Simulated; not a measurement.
## C_Zn (0) in a 54-atom cell of ZnS (F-43m)

How does the lattice of ZnS (F-43m) respond to C_Zn at charge 0, and which states lie at the filling edge? The model is a cell of 54 host atoms with 1 Zn taken out and 1 C put in.

Calculated with an electronic-structure code; plane-wave PAW DFT, r2SCAN; relaxation and single points of a defect supercell.

### Step 1. The structure

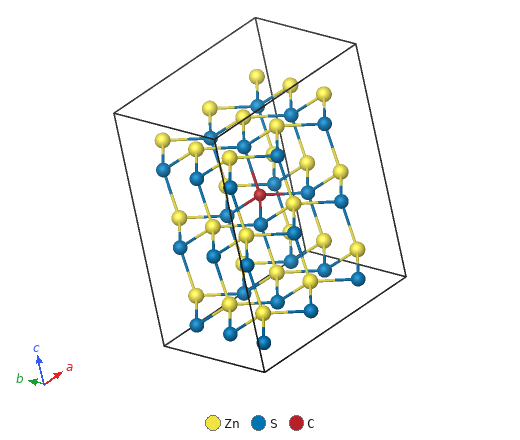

Start, viewed slightly off an axis; zinc yellow, sulfur blue, carbon red.

The cell holds 54 atoms: 26 Zn, 27 S and 1 C. Its edges and angles: a = 11.435 Å, b = 11.435 Å, c = 11.435 Å, α = 60.0°, β = 60.0°, γ = 60.0°. It derives from ZnS (space group F-43m). Nearest the centre at fractional (0.667, 0.333, 0.667): C47 at 0.00 Å, S22 at 2.33 Å, S40 at 2.33 Å, S24 at 2.33 Å, S28 at 2.33 Å, Zn43 at 3.81 Å, Zn35 at 3.81 Å, Zn11 at 3.81 Å.

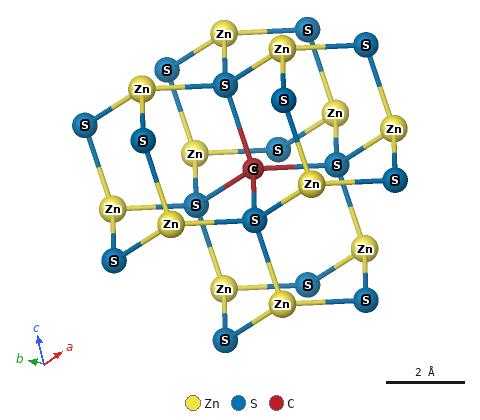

The atoms within 5 Å of the centre.

Screening for the image-charge correction: ε∞ = 6.09, ε0 = 9.21, computed on the host (DFPT, PBEsol, on the r2SCAN cell), and a cell off the functional's own equilibrium shifts the ionic part.

The cell's shortest repeat is 11.4 Å.

### Step 2. Geometry, r2SCAN

Each atom starts 0.05 Å or so off its site in a random direction: a symmetric start keeps its symmetry, and would miss off-centre moves and Jahn–Teller distortions. Forces are taken at one point at (¼, ¼, ¼).

The input, q0.relax/input.yaml:

```yaml
crystal:
  lattice:
    - [0.0, 8.08548368, 8.08548368]
    - [8.08548368, 0.0, 8.08548368]
    - [8.08548368, 8.08548368, 0.0]
  atoms:
    - { symbol: Zn, position: [0.0, 0.0, 0.0] }
    - { symbol: S, position: [0.25, 0.25, 0.25] }
    - { symbol: Zn, position: [0.0, 0.0, 0.33333333] }
    - { symbol: S, position: [0.25, 0.25, 0.58333333] }
    - { symbol: Zn, position: [0.0, 0.0, 0.66666667] }
    - { symbol: S, position: [0.25, 0.25, 0.91666667] }
    - { symbol: Zn, position: [0.0, 0.33333333, 0.0] }
    - { symbol: S, position: [0.25, 0.58333333, 0.25] }
    - { symbol: Zn, position: [0.0, 0.33333333, 0.33333333] }
    - { symbol: S, position: [0.25, 0.58333333, 0.58333333] }
    - { symbol: Zn, position: [0.0, 0.33333333, 0.66666667] }
    - { symbol: S, position: [0.25, 0.58333333, 0.91666667] }
    - { symbol: Zn, position: [0.0, 0.66666667, 0.0] }
    - { symbol: S, position: [0.25, 0.91666667, 0.25] }
    - { symbol: Zn, position: [0.0, 0.66666667, 0.33333333] }
    - { symbol: S, position: [0.25, 0.91666667, 0.58333333] }
    - { symbol: Zn, position: [0.0, 0.66666667, 0.66666667] }
    - { symbol: S, position: [0.25, 0.91666667, 0.91666667] }
    - { symbol: Zn, position: [0.33333333, 0.0, 0.0] }
    - { symbol: S, position: [0.58333333, 0.25, 0.25] }
    - { symbol: Zn, position: [0.33333333, 0.0, 0.33333333] }
    - { symbol: S, position: [0.58333333, 0.25, 0.58333333] }
    - { symbol: Zn, position: [0.33333333, 0.0, 0.66666667] }
    - { symbol: S, position: [0.58333333, 0.25, 0.91666667] }
    - { symbol: Zn, position: [0.33333333, 0.33333333, 0.0] }
    - { symbol: S, position: [0.58333333, 0.58333333, 0.25] }
    - { symbol: Zn, position: [0.33333333, 0.33333333, 0.33333333] }
    - { symbol: S, position: [0.58333333, 0.58333333, 0.58333333] }
    - { symbol: Zn, position: [0.33333333, 0.33333333, 0.66666667] }
    - { symbol: S, position: [0.58333333, 0.58333333, 0.91666667] }
    - { symbol: Zn, position: [0.33333333, 0.66666667, 0.0] }
    - { symbol: S, position: [0.58333333, 0.91666667, 0.25] }
    - { symbol: Zn, position: [0.33333333, 0.66666667, 0.33333333] }
    - { symbol: S, position: [0.58333333, 0.91666667, 0.58333333] }
    - { symbol: Zn, position: [0.33333333, 0.66666667, 0.66666667] }
    - { symbol: S, position: [0.58333333, 0.91666667, 0.91666667] }
    - { symbol: Zn, position: [0.66666667, 0.0, 0.0] }
    - { symbol: S, position: [0.91666667, 0.25, 0.25] }
    - { symbol: Zn, position: [0.66666667, 0.0, 0.33333333] }
    - { symbol: S, position: [0.91666667, 0.25, 0.58333333] }
    - { symbol: Zn, position: [0.66666667, 0.0, 0.66666667] }
    - { symbol: S, position: [0.91666667, 0.25, 0.91666667] }
    - { symbol: Zn, position: [0.66666667, 0.33333333, 0.0] }
    - { symbol: S, position: [0.91666667, 0.58333333, 0.25] }
    - { symbol: Zn, position: [0.66666667, 0.33333333, 0.33333333] }
    - { symbol: S, position: [0.91666667, 0.58333333, 0.58333333] }
    - { symbol: C, position: [0.66666667, 0.33333333, 0.66666667] }
    - { symbol: S, position: [0.91666667, 0.58333333, 0.91666667] }
    - { symbol: Zn, position: [0.66666667, 0.66666667, 0.0] }
    - { symbol: S, position: [0.91666667, 0.91666667, 0.25] }
    - { symbol: Zn, position: [0.66666667, 0.66666667, 0.33333333] }
    - { symbol: S, position: [0.91666667, 0.91666667, 0.58333333] }
    - { symbol: Zn, position: [0.66666667, 0.66666667, 0.66666667] }
    - { symbol: S, position: [0.91666667, 0.91666667, 0.91666667] }
  host:
    repeats: [3, 3, 3]
    atoms:
      - { symbol: Zn, position: [0.0, 0.0, 0.0] }
      - { symbol: S, position: [0.75, 0.75, 0.75] }
basis:
  ecutwfc: 500
  xc_grid: 2
hamiltonian:
  xc: r2scan
  pseudopotentials: { kind: paw, paw: { folder: soft_1 } }
kpoints:
  mp_grid: { grid: [1, 1, 1], shift: [0.25, 0.25, 0.25] }
scf:
  occupations: { method: fixed }
  max_iter: 80
output:
  forces: true
  charged_corrections:
    epsilon: 6.09
    static_epsilon: 9.21
    defect_position: [0.666667, 0.333333, 0.666667]
relax:
  f_tol: 0.02
  max_steps: 80
  random_displacement: { amplitude: 0.05, seed: 7318 }
checkpoint:
  write: "../q0.relax.run"
  compress: false
  write_wavefunctions: true
  write_every: 100000
```

Run with:

```
dft run input.yaml --threads 4 --pin off --max-ram 15073MiB --backend cpu --events-out ev --progress --plain --runs-dir out
```

Numbers of over 12 decimals in the logs are rounded to 6 here.

The log of the run:

```text
[... repeated set-up lines and file paths are left out, and long positions are rounded to six places ...]
Engine: dft, aarch64-unknown-linux-gnu
Pseudopotentials: kind: paw
Pseudopotential: Zn, paw, valence charge 12, recommended cutoff 500 eV (meta_gga), soft_1/Zn.paw
Pseudopotential: S, paw, valence charge 6, recommended cutoff 500 eV (meta_gga), soft_1/S.paw
Pseudopotential: C, paw, valence charge 4, recommended cutoff 500 eV (meta_gga), soft_1/C.paw
Functional definition: r2SCAN
  parameter k0 = 0.174
  parameter k1 = 0.065
  parameter a1 = 4.9479
  exchange = r2scan_x(k0 = k0, k1 = k1, a1 = a1)
  correlation = r2scan_c
Crystal: 54 atoms, lattice volume = 1057.178 Å³
Basis set: ecut = 500 eV, 26813 PW (Γ), exchange–correlation on 180×180×180 points (8 copies of the dense FFT grid, shifted against one another)
Bands: 293, of which v1, the nominal top of the filled ones, is band 239 counted from 1 (238 counted from 0)
Symmetry: 1 space group operations
k-points: 1
Non-local potential: Zn, projectors of the file, l = 0: 2, l = 1: 2, l = 2: 3, l = 3: 1
Non-local potential: S, projectors of the file, l = 0: 2, l = 1: 2, l = 2: 1
Non-local potential: C, projectors of the file, l = 0: 2, l = 1: 2, l = 2: 1
PAW form: soft (Blöchl's): semilocal exchange-correlation on the pseudo side does not see the compensation charge
PAW frozen core: Zn, regenerated for the run's functional (the file was generated under x = pbe(κ = 0.804, μ = 0.219515), c = pbe(β = 0.066725))
PAW frozen core: S, regenerated for the run's functional (the file was generated under x = pbe(κ = 0.804, μ = 0.219515), c = pbe(β = 0.066725))
PAW frozen core: C, regenerated for the run's functional (the file was generated under x = pbe(κ = 0.804, μ = 0.219515), c = pbe(β = 0.066725))
PAW one-centre angular grid: Zn, 590 points (default); XC on 160 Gauss nodes
PAW one-centre angular grid: S, 302 points (default); XC on 160 Gauss nodes
PAW one-centre angular grid: C, 302 points (default); XC on 219 of its mesh's 2255 points in the sphere
Initial density: superposition of atomic densities (chi_scale 0.1, normalization cell, long waves kept (reshape's long-wave potential 0.26 eV rms))
Initial wavefunctions: pseudopotential atomic-orbital guess
Functional: x = r2scan, c = r2scan; τ floored in thin density (d = 2e-4 eV/Å³)
SCF iter   1: F=—  HF=-111222.125888 eV  |F-HF|=—  |Δ(HF+E_count)|=         —  Δρ=5.56e-2  dr2=2.44e1  dr2_τ=5.52e-1  ethr=3.10e-3  ⟨swp⟩=5.0  Hψ=1072  notcnv=0  defer=48
preconditioner: auto → Resta (q_TF=auto, 2.390 Å⁻¹)  ε∞=5.4  [insulator: Δε(μ)=1.771 eV  Ē_g=11.852 eV  n_scr=258 (ndim 8)  ℏωp=25.0 eV  f_vac=0.000  ε∞_Penn≈5.4]
SCF iter   2: F=—  HF=-111218.916791 eV  |F-HF|=—  |Δ(HF+E_count)|=    3.21e0  Δρ=1.88e-2  dr2=3.48e0  dr2_τ=1.07e-1  ethr=3.10e-3  ⟨swp⟩=3.0  Hψ=539  notcnv=0  defer=50
SCF iter   3: F=—  HF=-111218.910004 eV  |F-HF|=—  |Δ(HF+E_count)|=   6.79e-3  Δρ=1.31e-2  dr2=1.33e0  dr2_τ=1.72e-2  ethr=7.28e-4  ⟨swp⟩=2.0  Hψ=533  notcnv=0  defer=51
SCF iter   4: F=—  HF=-111218.841347 eV  |F-HF|=—  |Δ(HF+E_count)|=   6.87e-2  Δρ=4.39e-3  dr2=1.45e-1  dr2_τ=5.28e-3  ethr=2.77e-4  ⟨swp⟩=2.0  Hψ=456  notcnv=0  defer=52
SCF iter   5: F=—  HF=-111218.859984 eV  |F-HF|=—  |Δ(HF+E_count)|=   1.86e-2  Δρ=1.49e-3  dr2=2.89e-2  dr2_τ=2.30e-3  ethr=3.02e-5  ⟨swp⟩=3.0  Hψ=535  notcnv=0  defer=52
SCF iter   6: F=—  HF=-111218.861300 eV  |F-HF|=—  |Δ(HF+E_count)|=   1.32e-3  Δρ=4.29e-4  dr2=2.50e-3  dr2_τ=1.70e-4  ethr=6.04e-6  ⟨swp⟩=4.0  Hψ=461  notcnv=0  defer=52
SCF iter   7: F=—  HF=-111218.862503 eV  |F-HF|=—  |Δ(HF+E_count)|=   1.20e-3  Δρ=2.03e-4  dr2=3.77e-4  dr2_τ=6.12e-6  ethr=5.23e-7  ⟨swp⟩=2.0  Hψ=457  notcnv=0  defer=52
SCF iter   8: F=—  HF=-111218.862723 eV  |F-HF|=—  |Δ(HF+E_count)|=   2.20e-4  Δρ=2.26e-4  dr2=2.81e-4  dr2_τ=3.31e-6  ethr=7.88e-8  ⟨swp⟩=2.0  Hψ=482  notcnv=0  defer=52
SCF iter   9: F=—  HF=-111218.862566 eV  |F-HF|=—  |Δ(HF+E_count)|=   1.57e-4  Δρ=3.31e-5  dr2=6.86e-6  dr2_τ=2.47e-7  ethr=5.87e-8  ⟨swp⟩=2.0  Hψ=455  notcnv=0  defer=52
SCF iter  10: F=-111218.862576 eV  HF=-111218.862576 eV  |F-HF|=1.27e-7  |Δ(HF+E_count)|=   1.04e-5  Δρ=1.13e-5  dr2=9.85e-7  dr2_τ=5.53e-8  ethr=1.44e-9  ⟨swp⟩=4.0  Hψ=1002  notcnv=0
SCF 1 converged in 10 iterations: F = -111218.862576 eV  dr2 = 9.85e-7
  greatest PAW one-centre occupation: 0.984 electrons in one spin orbital (limit 2), on the Zn atom at site 38 (counted from 0), in its partial waves of l = 2
relax step   1: F+E_penalty+E_count = -111218.86257619 eV  Δ(F+E_penalty+E_count) = +0.000e0 eV  max|allowed force component| = 9.774e-1 eV/Å  Δτ_max = 0.0000 Å  (10 SCF iters, dr2 threshold 1.00e-5 eV, accepted)
[... the SCF cycles and remarks between the steps are left out from here to the last step ...]
relax step   2: F+E_penalty+E_count = -111219.44199355 eV  Δ(F+E_penalty+E_count) = -5.794e-1 eV  max|allowed force component| = 4.565e-1 eV/Å  Δτ_max = 0.1162 Å  (6 SCF iters, dr2 threshold 5.97e-5 eV, accepted)
relax step   3: F+E_penalty+E_count = -111219.64108407 eV  Δ(F+E_penalty+E_count) = -1.991e-1 eV  max|allowed force component| = 1.799e-1 eV/Å  Δτ_max = 0.1192 Å  (7 SCF iters, dr2 threshold 1.30e-5 eV, accepted)
relax step   4: F+E_penalty+E_count = -111219.66341473 eV  Δ(F+E_penalty+E_count) = -2.233e-2 eV  max|allowed force component| = 1.186e-1 eV/Å  Δτ_max = 0.0567 Å  (6 SCF iters, dr2 threshold 5.02e-6 eV, accepted)
relax step   5: F+E_penalty+E_count = -111219.67485237 eV  Δ(F+E_penalty+E_count) = -1.144e-2 eV  max|allowed force component| = 3.794e-2 eV/Å  Δτ_max = 0.0343 Å  (7 SCF iters, dr2 threshold 2.18e-6 eV, accepted)
SCF iter   1: F=—  HF=-111219.672355 eV  |F-HF|=—  |Δ(HF+E_count)|=         —  Δρ=3.76e-4  dr2=1.11e-3  dr2_τ=2.97e-3  ethr=4.00e-6  ⟨swp⟩=5.0  Hψ=706  notcnv=0  defer=52
SCF iter   2: F=—  HF=-111219.675084 eV  |F-HF|=—  |Δ(HF+E_count)|=   2.73e-3  Δρ=1.88e-4  dr2=1.78e-4  dr2_τ=6.21e-6  ethr=2.33e-7  ⟨swp⟩=2.0  Hψ=560  notcnv=0  defer=52
SCF iter   3: F=—  HF=-111219.675130 eV  |F-HF|=—  |Δ(HF+E_count)|=   4.59e-5  Δρ=6.38e-5  dr2=2.40e-5  dr2_τ=9.80e-7  ethr=3.72e-8  ⟨swp⟩=2.0  Hψ=482  notcnv=0  defer=51
SCF iter   4: F=—  HF=-111219.675767 eV  |F-HF|=—  |Δ(HF+E_count)|=   6.37e-4  Δρ=2.80e-5  dr2=5.83e-6  dr2_τ=1.44e-7  ethr=5.03e-9  ⟨swp⟩=2.0  Hψ=482  notcnv=0  defer=50
SCF iter   5: F=—  HF=-111219.675765 eV  |F-HF|=—  |Δ(HF+E_count)|=   1.57e-6  Δρ=8.39e-6  dr2=1.04e-6  dr2_τ=2.52e-8  ethr=1.22e-9  ⟨swp⟩=2.0  Hψ=455  notcnv=0  defer=50
SCF iter   6: F=—  HF=-111219.675765 eV  |F-HF|=—  |Δ(HF+E_count)|=   4.25e-8  Δρ=3.28e-6  dr2=1.70e-7  dr2_τ=3.09e-9  ethr=2.18e-10  ⟨swp⟩=2.0  Hψ=482  notcnv=0  defer=50
SCF iter   7: F=-111219.675765 eV  HF=-111219.675765 eV  |F-HF|=1.16e-8  |Δ(HF+E_count)|=   2.87e-8  Δρ=1.18e-6  dr2=2.09e-8  dr2_τ=1.74e-9  ethr=2.09e-11  ⟨swp⟩=4.0  Hψ=1014  notcnv=0
SCF 6 converged in 7 iterations: F = -111219.675765 eV  dr2 = 2.09e-8
relax step   6: F+E_penalty+E_count = -111219.67576530 eV  Δ(F+E_penalty+E_count) = -9.129e-4 eV  max|allowed force component| = 1.256e-2 eV/Å  Δτ_max = 0.0063 Å  (7 SCF iters, accepted)
NSCF: frozen V_eff on 1 k-points
the band table was solved once a step of the walk had ended and its energy, with any forces and stress, was formed, with the checks that follow a solve (1297 applications of the Hamiltonian). They found nothing against the state; [...]
iter 1 solved again at ethr=4.40e-12 eV; its pass at ethr=3.10e-3 eV (dr2=2.10e-8 eV) is discarded
SCF iter   1: F=—  HF=-111219.675765 eV  |F-HF|=—  |Δ(HF+E_count)|=         —  Δρ=1.18e-6  dr2=2.09e-8  dr2_τ=1.74e-9  ethr=4.40e-12  ⟨swp⟩=2.0  Hψ=1052  notcnv=0
SCF iter   2: F=-111219.675765 eV  HF=-111219.675765 eV  |F-HF|=4.95e-10  |Δ(HF+E_count)|=   1.51e-9  Δρ=4.38e-7  dr2=3.21e-9  dr2_τ=2.44e-10  ethr=4.38e-12  ⟨swp⟩=4.0  Hψ=987  notcnv=0
SCF 7 converged in 2 iterations: F = -111219.675765 eV  dr2 = 3.21e-9
NSCF: frozen V_eff on 1 k-points
the band table was solved once a step of the walk had ended and its energy, with any forces and stress, was formed, with the checks that follow a solve (906 applications of the Hamiltonian). They found nothing against the state; [...]
SCF converged after 2 iterations
Free energy (F): -111219.675765 eV
Harris-Foulkes:  -111219.675765 eV  (|F-HF|=4.95e-10)
Internal energy: -111219.675765 eV  (E = F + TS)
E sigma→0 (E₀):  -111219.675765 eV
Fermi energy:    6.224212 eV
--- Per-component energies (eV) ---
  E_band       = -85.729141
  E_kinetic    = 6724.816399
  E_local      = -59597.029872  (includes V_loc(G=0)·N_el)
  E_nonlocal   = 22445.182268
  E_hartree    = 22789.966038
  E_xc         = -4126.591120
  E_vxc        = -3796.228932  (∫ρ·V_xc dr)
  E_paw        = -66586.793293  (= ΣΔE_a)
  E_vpaw       = -11627.042122  (= ΣTr[D̂ρ^β])
  E_aug_tail   = 0.001782  (compensation charges beyond the density's cutoff)
  E_vtau       = 184.639273  (kinetic-family band-sum trace: ∫τ·v_τ [+ j·A + Jᵃ·Aᵃ] dr)
  E_ewald      = -32861.491453
  E_core_change = -7.736514  (= ΣΔE_core)
  E_smearing   = -0.000000  (= −TS)
  E_closure    = -0.000000  (closes the sum)
  Σ components = -111219.675765   (vs F -111219.675765, Δ=0.00e0)
--- Forces (eV/Å), atoms counted from 1 ---
  atom   1  Zn     0.00400250     0.00088060    -0.00332591
  atom   2  S     -0.00582127    -0.00382600    -0.00302920
  [... 8 atoms left out ...]
  atom  11  Zn    -0.00166085     0.00370568     0.00224695
  [... 10 atoms left out ...]
  atom  22  S     -0.00283380     0.00378593     0.00250976
  [... 1 atom left out ...]
  atom  24  S      0.00538525    -0.00075661    -0.00262508
  atom  25  Zn     0.00089554     0.01257243     0.00149603
  [... 2 atoms left out ...]
  atom  28  S     -0.00296425    -0.00006872     0.00062106
  [... 6 atoms left out ...]
  atom  35  Zn     0.00606790    -0.00061491    -0.00031054
  [... 4 atoms left out ...]
  atom  40  S     -0.00463841    -0.00317785     0.00303316
  [... 2 atoms left out ...]
  atom  43  Zn     0.00037228    -0.00051430     0.00177788
  [... 3 atoms left out ...]
  atom  47  C     -0.00749657    -0.00137933    -0.01145766
  [... 5 atoms left out ...]
  atom  53  Zn     0.00251022     0.00149141     0.00069297
  [... 1 atom left out ...]
  max |Σ_I F_I| component: 6.38e-4 eV/Å
--- Band table (eV) ---
  k-point 0: bands = ["-8.6646", "-8.0173", "-7.7151", "-7.5541", [... 285 left out ...] "12.6409", "12.6416", "12.6431", "12.8146"]
--- Relaxed structure (6 steps of the walk, 6 accepted, 0 SCFs on fresh bases) ---
  F+E_penalty+E_count = -111219.67576530 eV   max|allowed force component| = 1.256e-2 eV/Å
  atoms:
    - { symbol: Zn, position: [-0.000673, -0.000464, -0.001384] }
    - { symbol: S, position: [0.250647, 0.251354, 0.250052] }
    [... 8 atoms left out ...]
    - { symbol: Zn, position: [-0.002802, 0.332253, 0.664013] }
    [... 10 atoms left out ...]
    - { symbol: S, position: [0.594683, 0.262147, 0.594491] }
    [... 1 atom left out ...]
    - { symbol: S, position: [0.583997, 0.251215, 0.906199] }
    - { symbol: Zn, position: [0.334195, 0.333059, -0.001191] }
    [... 2 atoms left out ...]
    - { symbol: S, position: [0.582820, 0.577245, 0.582550] }
    [... 6 atoms left out ...]
    - { symbol: Zn, position: [0.334017, 0.668122, 0.664404] }
    [... 4 atoms left out ...]
    - { symbol: S, position: [0.907022, 0.251044, 0.583540] }
    [... 2 atoms left out ...]
    - { symbol: Zn, position: [0.664307, 0.332242, -0.003117] }
    [... 3 atoms left out ...]
    - { symbol: C, position: [0.666839, 0.334471, 0.666469] }
    [... 5 atoms left out ...]
    - { symbol: Zn, position: [0.664082, 0.666124, 0.663564] }
    [... 1 atom left out ...]
```

Wall time 2.5 min (4 threads of Arm Neoverse V2, shared host); peak memory 2.8 GiB.

Relaxation path:

```tsv
step	energy less that of the first step (eV)	largest force component (eV/Å)
1	0.0000	0.9774
2	-0.5794	0.4565
3	-0.7785	0.1799
4	-0.8008	0.1186
5	-0.8123	0.0379
6	-0.8132	0.0126
```

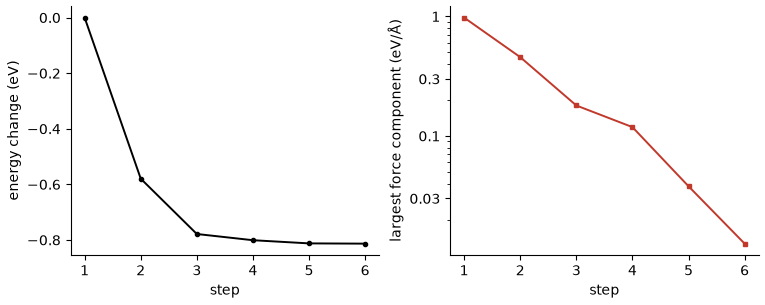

Energy and largest force along the relaxation.

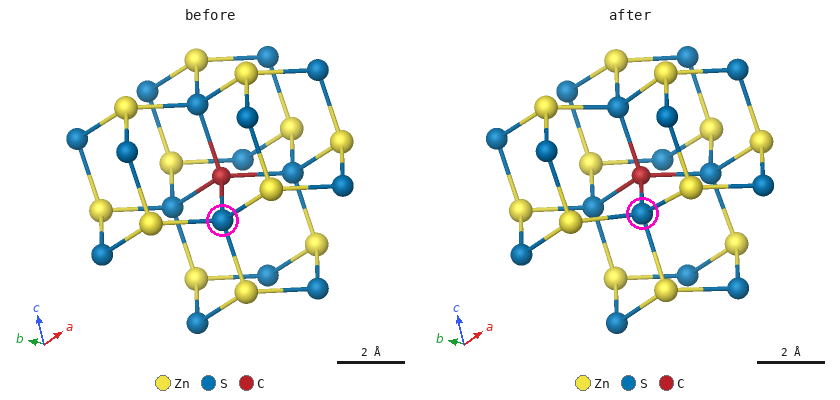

Before and after: the atoms that start within 5 Å of the centre. S22, which moves most, is ringed if it is among them.

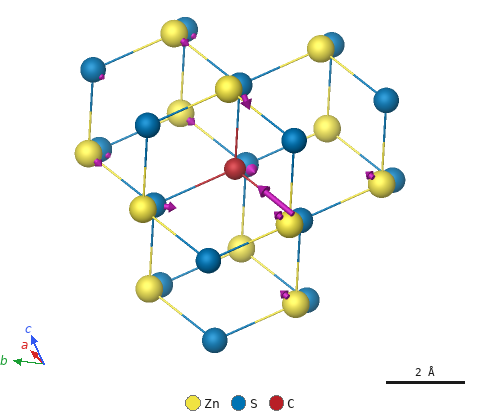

Displacements in the relaxation from the typed sites near the centre, exaggerated, the mean shift taken out; the longest in the cell stands for 0.32 Å.

The atoms that moved most (Å, from the sites as typed, ahead of the random displacement, the mean shift of all atoms taken out):

```tsv
atom	dx	dy	dz	length
S22	0.186	0.190	0.185	0.324
S24	-0.077	-0.071	0.010	0.105
S40	0.008	-0.068	-0.075	0.102
S28	-0.058	-0.002	-0.059	0.082
Zn45	0.043	0.044	0.039	0.073
Zn29	0.038	0.042	0.041	0.070
Zn41	0.041	0.040	0.041	0.070
Zn43	-0.036	-0.036	-0.033	0.061
```

The largest force component ends at 0.0126 eV/Å, within the tolerance of 0.02 eV/Å. The energy fell by 0.81 eV, counted from the randomly displaced start.

Neighbours of C47 at the end:

```tsv
atom	distance (Å)
S22	2.021
S24	2.239
S40	2.243
S28	2.267
Zn11	3.751
Zn43	3.751
Zn45	3.760
Zn53	3.760
Zn41	3.762
Zn29	3.762
Zn25	3.802
Zn9	3.804
Zn5	3.804
Zn37	3.804
Zn51	3.810
Zn35	3.810
```

(Part 1 of 2 ends here.)

[Logs are printed without paths, hosts, clocks, repeated set-up lines and the standing remarks that a program may print on its own settings, such as how far it seeks lower states.]

[Hosts, paths, dates, database ids (printed as entryN), source tags and the programs' standing remarks are cut or masked in the printed files.]

[A defect's name tells the site on which it was built; relaxed atoms can leave that site.]

[For some hosts the program warned that the k-mesh of the response run may be too coarse for force constants and the static dielectric constant; such warnings are not shown here.]
